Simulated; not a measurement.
Run report: GdAgSe2, single-point calculation

The run: single-point calculation of GdAgSe2 (4 atoms in the cell). Method and program: DFT LDA+U, scalar-relativistic, plane waves, PAW, Ueff = 4 eV on Gd f, spin-polarised.

The structure derives from a Materials Project entry. It belongs to a series of runs on one base structure; here: coarse mesh, to find the state of the open shells. Figures and captions count atoms from 1; the log counts them from 0 in places.

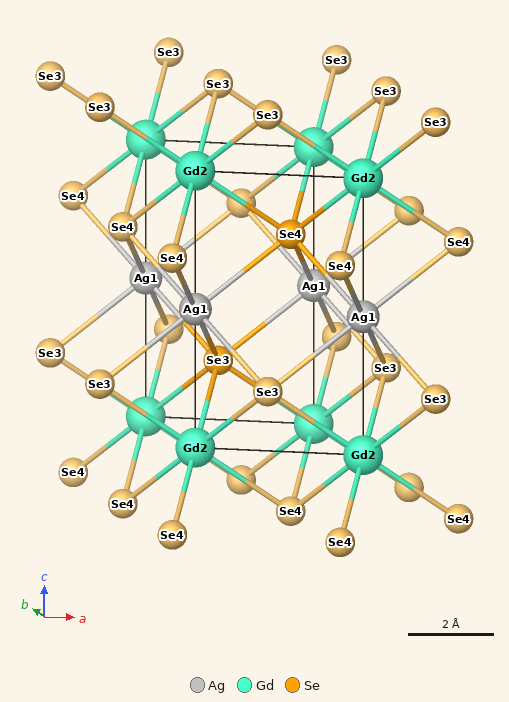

**Figure 1.** The structure as given in the input (ball-and-stick view of the cell of the calculation, seen slightly off an axis; neighbours outside the cell are drawn fainter; atoms are numbered from 1 in the order of the input). An atom can appear more than once, as a periodic image. Near neighbours in the periodic cell (some may lie outside the picture): Ag has 6 Se at 2.91 Å; Gd has 6 Se at 2.90 Å; Se has 3 Ag at 2.91 Å and 3 Gd at 2.90 Å.

## Input file
```yaml
crystal:
  lattice:
    - [4.1032684531, 0.0, 0.0]
    - [-2.0516342266, 3.553534719, 0.0]
    - [0.0, 0.0, 6.705684322]
  atoms:
    - { symbol: Ag, position: [0.0, 0.0, 0.5] }
    - { symbol: Gd, position: [0.0, 0.0, 0.0], spin: 7.0 }
    - { symbol: Se, position: [0.3333333333, 0.6666666667, 0.2490769] }
    - { symbol: Se, position: [0.6666666667, 0.3333333333, 0.7509231] }
basis:
  ecutwfc: 420
  ecutrho_ratio: 4
kpoints:
  mp_grid: { grid: [4, 4, 2] }
hamiltonian:
  xc: lda
  hubbard: { sites: [{ species: Gd, l: f, u_eff: 4.0 }] }
scf:
  occupations: { method: gaussian, width: 0.05 }
output:
  forces: true
  stress: true
  eigenvalues: true
  populations: true
  hubbard: { sites: [{ species: Gd, l: f }] }
magnetization:
  spin_polarized: true
```

Machine: 4 threads of Intel Xeon (Sapphire Rapids), 16 GiB of memory available, shared host.

Launch command:
```bash
dft run input.yaml --threads 4 --pin off --max-ram 9216MiB --backend cpu --events-out ev --progress --plain --runs-dir out
```

## Output
```
Ag: projections on atomic orbitals take those of the free atom [Ar 3d10] 4s2 4p6 4d10 5s1, of charge +0.00 (hamiltonian.pseudopotentials.projection_atoms); the dataset's partial waves leave at most 1.2e-5 of an orbital's norm unspanned inside its sphere
Gd: projections on atomic orbitals take those of the free atom [Kr 4d10] 4f7 5s2 5p6 5d1 6s2, of charge +0.00 (hamiltonian.pseudopotentials.projection_atoms); the dataset's partial waves leave at most 2.5e-4 of an orbital's norm unspanned inside its sphere
Se: projections on atomic orbitals take those of the free atom [Ar] 3d10 4s2 4p4, of charge +0.00 (hamiltonian.pseudopotentials.projection_atoms); the dataset's partial waves leave at most 2.3e-6 of an orbital's norm unspanned inside its sphere
Engine: dft, x86_64-unknown-linux-gnu
Pseudopotentials: kind: paw
Pseudopotential: Ag, paw, valence charge 19, recommended cutoff 420 eV (normal), Ag.paw
Pseudopotential: Gd, paw, valence charge 18, recommended cutoff 420 eV (normal), Gd.paw
Pseudopotential: Se, paw, valence charge 16, recommended cutoff 420 eV (normal), Se.paw
Functional definition: SPW92
  exchange = slater_x
  correlation = pw_c
Crystal: 4 atoms, lattice volume = 97.776 Å³
Basis set: ecut = 420 eV, 1919 PW (Γ)
Bands: 46, of which v1, the nominal top of the filled ones, is band 35 counted from 1 (34 counted from 0)
Symmetry: 12 space group operations
Space group: P-3m1 (ITA 164), of the structure as read, at distance tolerance 4.6e-5 Å
Magnetic group: BNS 164.85 (UNI 1315), of the structure as read, at distance tolerance 4.6e-5 Å
k-points: 8 of 32
Non-local potential: Ag, projectors of the file, l = 0: 3, l = 1: 2, l = 2: 2, l = 3: 1
Non-local potential: Gd, projectors of the file, l = 0: 3, l = 1: 2, l = 2: 2, l = 3: 3
Non-local potential: Se, projectors of the file, l = 0: 2, l = 1: 2, l = 2: 3, l = 3: 1
PAW form: soft (Blöchl's): semilocal exchange-correlation on the pseudo side does not see the compensation charge
PAW frozen core: Ag, regenerated for the run's functional, and the local potential with it (the file was generated under x = pbe(κ = 0.804, μ = 0.2195149727645171), c = pbe(β = 0.06672455060314922))
PAW frozen core: Gd, regenerated for the run's functional, and the local potential with it (the file was generated under x = pbe(κ = 0.804, μ = 0.2195149727645171), c = pbe(β = 0.06672455060314922))
PAW frozen core: Se, regenerated for the run's functional, and the local potential with it (the file was generated under x = pbe(κ = 0.804, μ = 0.2195149727645171), c = pbe(β = 0.06672455060314922))
PAW one-centre angular grid: Ag, 590 points (default); XC on 64 Gauss nodes
PAW one-centre angular grid: Gd, 590 points (default); XC on 64 Gauss nodes
PAW one-centre angular grid: Se, 590 points (default); XC on 64 Gauss nodes
Initial density: superposition of atomic densities (chi_scale 0.1, normalization cell, long waves kept (reshape's long-wave potential 0.09 eV rms))
Starting moments: Σ|m| = 7 μB on 1 of 4 sites
Initial wavefunctions: pseudopotential atomic-orbital guess
Functional: x = slater, c = lda
SCF iter   1: F=—  HF=-27361.730523 eV  |F-HF|=—  |Δ(HF+E_count)|=         —  Δρ=6.59e-2 (↑6.59e-2 ↓5.40e-2)  dr2=5.53e1  dr2_m=5.40e-2  M=6.824 μB ∫|m|=7.328 μB  β_m=0.30  ethr=3.10e-3  ⟨swp⟩=5.9  Hψ=2472  notcnv=0
Mixer restart at iter 1: flushing history
preconditioner: auto → Resta (q_TF=auto, 2.574 Å⁻¹)  ε∞=10.1  [insulator: Δε(μ)=0.055 eV  Ē_g=7.164 eV  σ=0.050 eV  W_gap=0.54  n_scr=22 (ndim 8)  ℏωp=21.6 eV  f_vac=0.013  D(μ)=5.68/eV (n_scr^D=54)  ε∞_Penn≈10.1]
spin=Collinear: Resta preconditioning applied to the charge; magnetization (m = ρ↑ − ρ↓) channel mixes plain (no charge-response kernel on spin).
SCF iter   2: F=—  HF=-27356.710043 eV  |F-HF|=—  |Δ(HF+E_count)|=    5.02e0  Δρ=2.32e-2 (↑2.32e-2 ↓2.08e-2)  dr2=5.95e0  dr2_m=6.52e-2  M=6.966 μB ∫|m|=6.977 μB  β_m=0.34  ethr=3.10e-3  ⟨swp⟩=4.1  Hψ=1794  notcnv=0  defer=37
SCF iter   3: F=—  HF=-27355.766410 eV  |F-HF|=—  |Δ(HF+E_count)|=   9.44e-1  Δρ=1.39e-2 (↑1.39e-2 ↓1.37e-2)  dr2=1.81e0  dr2_m=5.64e-2  M=6.999 μB ∫|m|=7.003 μB  β_m=0.46  ethr=3.10e-3  ⟨swp⟩=2.7  Hψ=1033  notcnv=0  defer=49
SCF iter   4: F=—  HF=-27355.555756 eV  |F-HF|=—  |Δ(HF+E_count)|=   2.11e-1  Δρ=1.00e-2 (↑4.38e-3 ↓1.00e-2)  dr2=8.86e-2  dr2_m=3.24e-2  M=7.000 μB ∫|m|=7.028 μB  β_m=0.73  ethr=2.62e-3  ⟨swp⟩=3.0  Hψ=1149  notcnv=0  defer=49
SCF iter   5: F=—  HF=-27355.862940 eV  |F-HF|=—  |Δ(HF+E_count)|=   3.07e-1  Δρ=5.45e-3 (↑2.41e-3 ↓5.45e-3)  dr2=9.74e-2  dr2_m=2.35e-3  M=7.000 μB ∫|m|=7.139 μB  β_m=0.71  ethr=1.28e-4  ⟨swp⟩=2.8  Hψ=1516  notcnv=0  defer=47
SCF iter   6: F=—  HF=-27355.863425 eV  |F-HF|=—  |Δ(HF+E_count)|=   4.85e-4  Δρ=1.62e-3 (↑1.62e-3 ↓1.20e-3)  dr2=1.48e-2  dr2_m=1.99e-4  M=7.000 μB ∫|m|=7.175 μB  β_m=0.73  ethr=1.28e-4  ⟨swp⟩=2.8  Hψ=1287  notcnv=0  defer=50
SCF iter   7: F=—  HF=-27355.861366 eV  |F-HF|=—  |Δ(HF+E_count)|=   2.06e-3  Δρ=6.58e-4 (↑6.58e-4 ↓5.57e-4)  dr2=2.71e-3  dr2_m=3.81e-5  M=7.000 μB ∫|m|=7.173 μB  β_m=0.84  ethr=2.15e-5  ⟨swp⟩=2.4  Hψ=1014  notcnv=0  defer=50
SCF iter   8: F=—  HF=-27355.860917 eV  |F-HF|=—  |Δ(HF+E_count)|=   4.49e-4  Δρ=3.44e-4 (↑3.44e-4 ↓2.33e-4)  dr2=4.46e-4  dr2_m=1.15e-5  M=7.000 μB ∫|m|=7.170 μB  β_m=0.77  ethr=3.93e-6  ⟨swp⟩=2.1  Hψ=1124  notcnv=0  defer=50
SCF iter   9: F=—  HF=-27355.860763 eV  |F-HF|=—  |Δ(HF+E_count)|=   1.54e-4  Δρ=9.30e-5 (↑7.72e-5 ↓9.30e-5)  dr2=3.72e-5  dr2_m=1.08e-6  M=7.000 μB ∫|m|=7.171 μB  β_m=0.85  ethr=6.46e-7  ⟨swp⟩=2.0  Hψ=1216  notcnv=0  defer=50
SCF iter  10: F=—  HF=-27355.860757 eV  |F-HF|=—  |Δ(HF+E_count)|=   6.45e-6  Δρ=3.53e-5 (↑1.95e-5 ↓3.53e-5)  dr2=3.11e-6  dr2_m=1.13e-7  M=7.000 μB ∫|m|=7.170 μB  β_m=0.93  ethr=5.39e-8  ⟨swp⟩=2.0  Hψ=1072  notcnv=0  defer=50
SCF iter  11: F=—  HF=-27355.860757 eV  |F-HF|=—  |Δ(HF+E_count)|=   7.99e-7  Δρ=1.64e-5 (↑6.87e-6 ↓1.64e-5)  dr2=3.34e-7  dr2_m=8.56e-8  M=7.000 μB ∫|m|=7.171 μB  β_m=0.93  ethr=4.51e-9  ⟨swp⟩=2.0  Hψ=1061  notcnv=0  defer=50
SCF iter  12: F=—  HF=-27355.860758 eV  |F-HF|=—  |Δ(HF+E_count)|=   5.62e-7  Δρ=2.13e-6 (↑2.13e-6 ↓1.94e-6)  dr2=2.03e-8  dr2_m=6.72e-11  M=7.000 μB ∫|m|=7.171 μB  β_m=0.93  ethr=4.85e-10  ⟨swp⟩=2.0  Hψ=1063  notcnv=0  defer=50
SCF iter  13: F=-27355.860758 eV  HF=-27355.860758 eV  |F-HF|=4.64e-9  |Δ(HF+E_count)|=   2.52e-9  Δρ=1.17e-6 (↑1.15e-6 ↓1.17e-6)  dr2=5.23e-9  dr2_m=3.85e-11  M=7.000 μB ∫|m|=7.171 μB  ethr=2.94e-11  ⟨swp⟩=9.0  Hψ=3056  notcnv=0
SCF 1 converged in 13 iterations: F = -27355.860758 eV  dr2 = 5.23e-9
  greatest PAW one-centre occupation: 1.002 electrons in one spin orbital (limit 2), on the Ag atom at site 0 (counted from 0), in its partial waves of l = 0
```

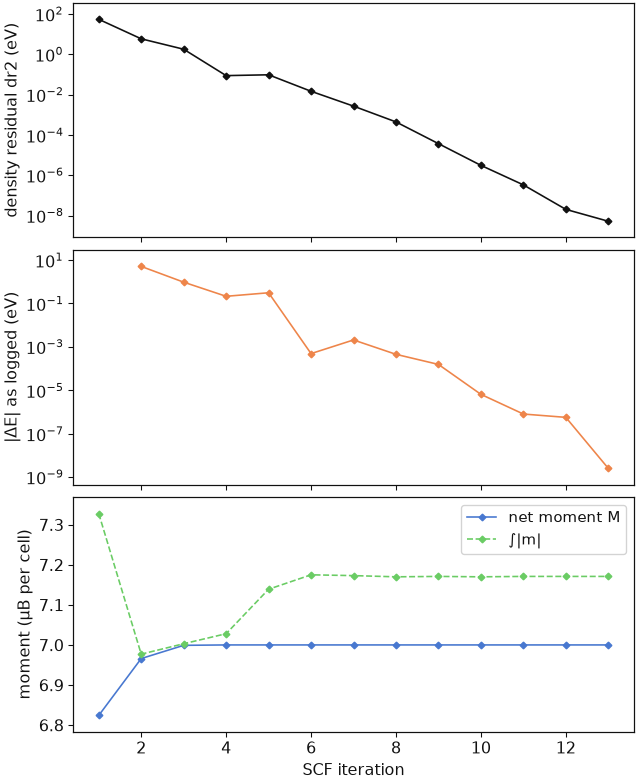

**Figure 2.** Convergence of the self-consistent field: density residual dr2, size of the energy change and magnetic moment against the SCF iteration. The residual falls almost steadily, with no more than small rises. The net moment goes from 6.8 to 7.0 μB per cell.

```
SCF converged after 13 iterations
Magnetization: 7.0000 μB (38.0000 up, 31.0000 down)
Absolute magnetization: 7.1670 μB (∫|ρ↑−ρ↓|, with the PAW one-centre terms)
Spin contamination: 0.0123 ħ² per cell (⟨S²⟩ above its minimum at these occupations)
Per-site moments (μB) at R_I (Å): [(-0.0077982747040085, 1.1986266810267927), (6.9815295081887365, 1.1956768056546305), (-0.02984834174662728, 1.1956768056546307), (-0.029848341746627562, 1.1956768056546305)]
Free energy (F): -27355.860758 eV
Harris-Foulkes:  -27355.860758 eV  (|F-HF|=4.64e-9)
Internal energy: -27355.860758 eV  (E = F + TS)
E sigma→0 (E₀):  -27355.860758 eV
Fermi energy:    10.931404 eV
--- Per-component energies (eV) ---
  E_band       = -1095.247334
  E_kinetic    = 1170.668528
  E_local      = -9504.458444  (includes V_loc(G=0)·N_el)
  E_nonlocal   = -795.908492
  E_hartree    = 4414.793693
  E_xc         = -622.324828
  E_vxc        = -684.226792  (∫ρ·V_xc dr)
  E_hubbard    = 0.126926  (on-site DFT+U / exact-exchange correction)
  E_vhub       = -13.862169  (the Hubbard potential's part of the band-sum identity)
  E_paw        = -13671.343268  (= ΣΔE_a)
  E_vpaw       = -97.041719  (= ΣTr[D̂ρ^β])
  E_aug_tail   = -0.000974  (compensation charges beyond the density's cutoff)
  E_ewald      = -8353.852464
  E_core_change = 6.438565  (= ΣΔE_core)
  E_smearing   = -0.000000  (= −TS)
  E_closure    = 0.000000  (closes the sum)
  Σ components = -27355.860758   (vs F -27355.860758, Δ=0.00e0)
--- Forces (eV/Å), atoms counted from 1 ---
  atom   1  Ag    -0.00000000     0.00000000     0.00000000
  atom   2  Gd     0.00000000     0.00000000     0.00000000
  atom   3  Se    -0.00000000     0.00000000     0.05847865
  atom   4  Se     0.00000000    -0.00000000    -0.05847865
  max |Σ_I F_I| component: 6.94e-18 eV/Å
--- Stress (GPa, compression-positive) ---
       -4.297171      -0.000000      -0.000000
        0.000000      -4.297171      -0.000000
       -0.000000      -0.000000      -5.655733
  P = ⅓ Tr σ = -4.7500 GPa (-47.500 kbar)
--- Band table (eV; the first three rows and the last of 16) ---
  k-point 0 ↑: bands = ["-80.1116", "-43.7473", "-43.6555", "-43.6555", "-36.5297", "-36.5297", "-36.5296", "-36.5296", "-36.5287", "-36.5286", "-36.5193", "-36.5193", "-36.5193", "-36.5193", "-34.5223", "-11.9905", "-11.8481", "-11.8481", "-2.3804", "-1.4771", "3.7757", "3.7772", "3.7772", "3.7972", "3.8134", "3.8134", "3.8362", "5.5953", "6.5096", "6.5096", "6.9810", "7.2395", "7.2395", "8.9900", "8.9900", "9.8175", "9.8622", "9.8622", "11.9502", "12.7751", "12.7751", "13.2476", "14.2756", "15.1908", "15.1908", "17.4443"]
  k-point 1 ↑: bands = ["-80.1116", "-43.7473", "-43.6555", "-43.6555", "-36.5297", "-36.5297", "-36.5296", "-36.5296", "-36.5286", "-36.5286", "-36.5193", "-36.5193", "-36.5193", "-36.5193", "-34.5222", "-11.9936", "-11.8482", "-11.8482", "-2.0810", "-1.8387", "3.7557", "3.7743", "3.7743", "3.7789", "3.8116", "3.8116", "3.8362", "6.5730", "6.6932", "6.6932", "7.1304", "7.2591", "7.2591", "7.8622", "8.2624", "8.2624", "10.6146", "10.6146", "12.1639", "12.4672", "12.4672", "14.2445", "15.1594", "15.1594", "15.2218", "16.7320"]
  k-point 2 ↑: bands = ["-80.1115", "-43.7473", "-43.6560", "-43.6557", "-36.5301", "-36.5298", "-36.5297", "-36.5296", "-36.5286", "-36.5285", "-36.5194", "-36.5193", "-36.5192", "-36.5192", "-34.5177", "-11.9655", "-11.9497", "-11.8696", "-2.0151", "-1.5493", "3.7838", "3.7900", "3.7917", "3.7967", "3.8076", "3.8084", "3.8152", "6.2708", "6.5351", "6.5983", "6.7078", "7.1027", "7.2727", "7.8073", "8.1904", "9.0244", "9.4947", "10.1628", "11.9636", "13.4081", "13.4368", "14.1954", "15.0957", "15.2857", "15.9117", "17.1051"]
  k-point 7 ↓: bands = ["-80.1164", "-43.7527", "-43.6611", "-43.6607", "-36.5358", "-36.5355", "-36.5354", "-36.5354", "-36.5343", "-36.5343", "-36.5252", "-36.5252", "-36.5251", "-36.5251", "-31.5818", "-9.9009", "-9.7973", "-9.7738", "-1.6411", "-1.5090", "6.3635", "6.4356", "6.6361", "6.7120", "6.9906", "7.4779", "7.6563", "8.2409", "8.3853", "9.4694", "9.4887", "12.3996", "12.5684", "12.7126", "12.7310", "12.8214", "12.8323", "12.8513", "13.3122", "13.4248", "14.6280", "15.2030", "15.4787", "16.5592", "16.7131", "17.6361"]
Occupation matrices written to [file]
--- Löwdin populations: 4 sites ---
  site symbol       q [e]    m [muB]
     0     Ag     18.4457    -0.0073
     1     Gd     17.5166     7.0795
     2     Se     16.4453    -0.0380
     3     Se     16.4453    -0.0380
  spilling = 0.002131 (of n_electrons = 69.000000)
--- Occupation matrices: 1 shell (run DFT+U table (all-electron-ortho-atomic); ε = 1.06e-4) ---
  Gd1 f_4F: site group D3d (-3m)
  Gd1 f_4F up     Tr n = 6.9969  λ = 0.999 0.999 0.999 1.000 1.000 1.000 1.000  [3× z(x2-y2) 0.25 Eu(0.67) | x(x2-3y2) 1.00 A1u(1.00) | 3× xz2 0.25 Eu(0.67)]
  Gd1 f_4F dn     Tr n = 0.0611  λ = 0.001 0.004 0.004 0.005 0.015 0.015 0.017  [z3 0.52 A2u(1.00) | 2× xz2 0.41 Eu(1.00) | x(x2-3y2) 1.00 A1u(1.00) | 2× z(x2-y2) 0.41 Eu(1.00) | y(3x2-y2) 0.52 A2u(1.00)]
  Tr n, λ and their labels are of the run-group-symmetrised matrices; stabiliser: 12 of 24 elements of G0×{1,Θ} (closed), max defect 5.1e-15 at τ = 2.3e-5
```

## File populations.tsv
```
# site	symbol	l	j	q_up	q_dn
# orbitals = lowdin
# n_electrons = 69.000000
# spilling = 0.002131
# projection_atom_Ag: [Ar 3d10] 4s2 4p6 4d10 5s1
# projection_atom_Gd: [Kr 4d10] 4f7 5s2 5p6 5d1 6s2
# projection_atom_Se: [Ar] 3d10 4s2 4p4
0	Ag	0_4S	-	0.996679	0.996636
0	Ag	0_5S	-	0.282866	0.285777
0	Ag	1_4P	-	2.998416	2.998386
0	Ag	2_4D	-	4.941246	4.945733
1	Gd	0_5S	-	0.990298	0.992352
1	Gd	0_6S	-	0.240553	0.228146
1	Gd	1_5P	-	2.996595	2.993695
1	Gd	2_5D	-	1.072993	0.934665
1	Gd	3_4F	-	6.997589	0.069679
2	Se	0_4S	-	0.885899	0.886177
2	Se	1_4P	-	2.317845	2.355533
2	Se	2_3D	-	4.999933	4.999926
3	Se	0_4S	-	0.885899	0.886177
3	Se	1_4P	-	2.317845	2.355533
3	Se	2_3D	-	4.999933	4.999926
```

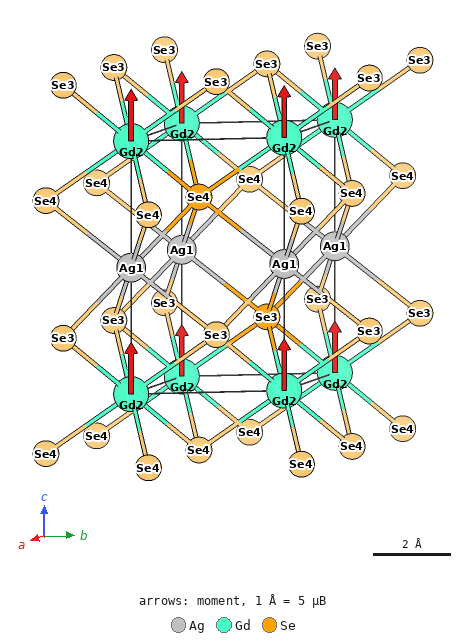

**Figure 3.** Magnetic moments of the sites as red arrows (ball-and-stick view of the cell of the calculation, seen slightly off an axis; neighbours outside the cell are drawn fainter; atoms are numbered from 1 in the order of the input); small moments hardly show. The run is collinear, so the axis drawn is arbitrary. Site moments: Gd2 (6.98 μB). They are counted near the atoms and needn't add up to the moment of the cell.

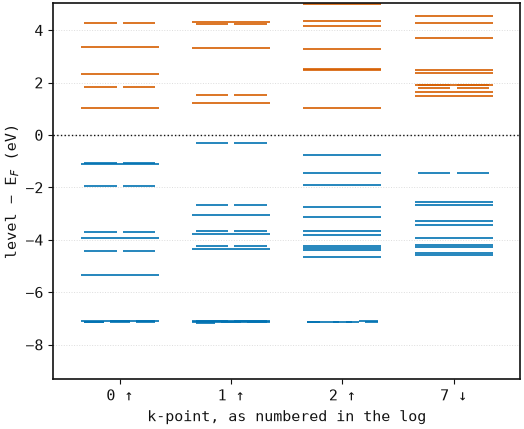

**Figure 4.** Kohn–Sham levels near the Fermi level (dotted) at the few k-points that the log prints; levels within 0.02 eV of each other stand side by side. Among these points the highest filled and lowest empty levels are 1.34 eV apart; the gap on the full mesh, 0.64 eV, has an edge at a point that isn't printed.

## Results in brief

- outcome: converged
- space group (tolerance 0.01 Å): P-3m1 (164)
- electrons treated: 69
- free energy: −27355.8608 eV
- Fermi energy: 10.931 eV
- gap on the k-point mesh: 0.64 eV
- net moment of the cell: 7.00 μB
- integrated absolute moment: 7.17 μB
- pressure: −4.75 GPa
- largest force (length of the vector): 0.058 eV/Å
- wall time: 2.2 s (CPU time 7.3 s)
- peak memory: 0.58 GiB

## Remarks

DFT+U on an f shell has many self-consistent states, and spin–orbit coupling is left out here.
